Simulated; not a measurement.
# GdN: magnetic order against temperature

GdN, cubic, space group Fm3̄m (No. 225); a = 4.977 Å. Classical Heisenberg spins (512 of them), simulated by Monte Carlo with exchange couplings computed with PBEsol with a Hubbard term (U − J = 6.0 eV on Gd, a chosen value on which the result depends).

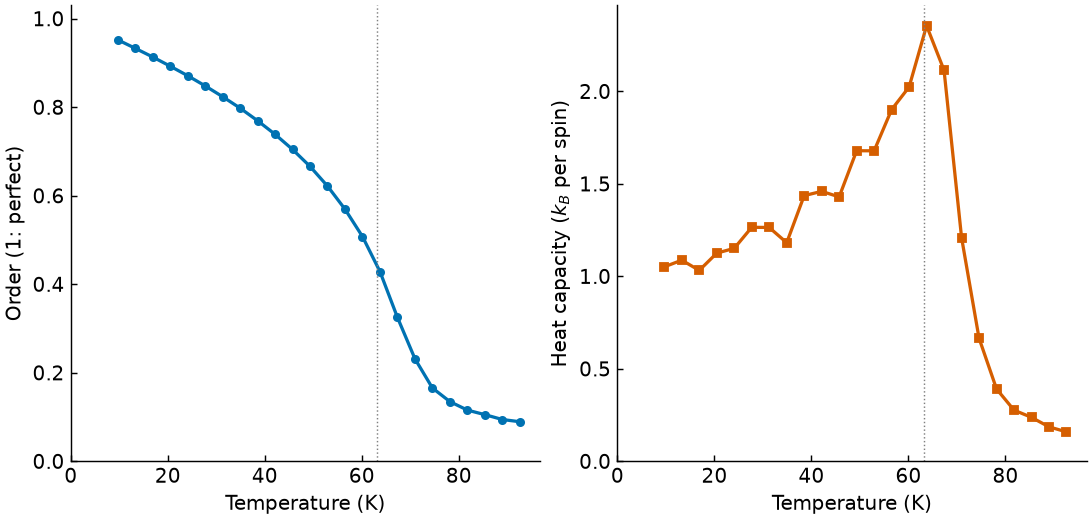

The heat capacity peaks near 63 K, where the ferromagnetic order breaks down. Mean-field theory with the same couplings puts the transition at 78 K, about 20 % higher, because it leaves out the fluctuations of neighbouring spins. Couplings and temperature belong to the order that was computed; the real material may order differently. Above the peak a little order remains because the simulated piece of crystal is finite, and the scatter of the points is statistical. Towards low temperature the heat capacity tends to one k_B per spin, not to zero: the spins are classical vectors.

Cost of the run (SCF, exchange couplings and bands, from a saved state, PBEsol+U, spin-polarised, GdN, 2 atoms, k-mesh 10×10×10, cutoff 420 eV): 42 s of wall time on 4 threads of Arm Neoverse V1, shared host. The earlier runs whose files it reads are not counted.
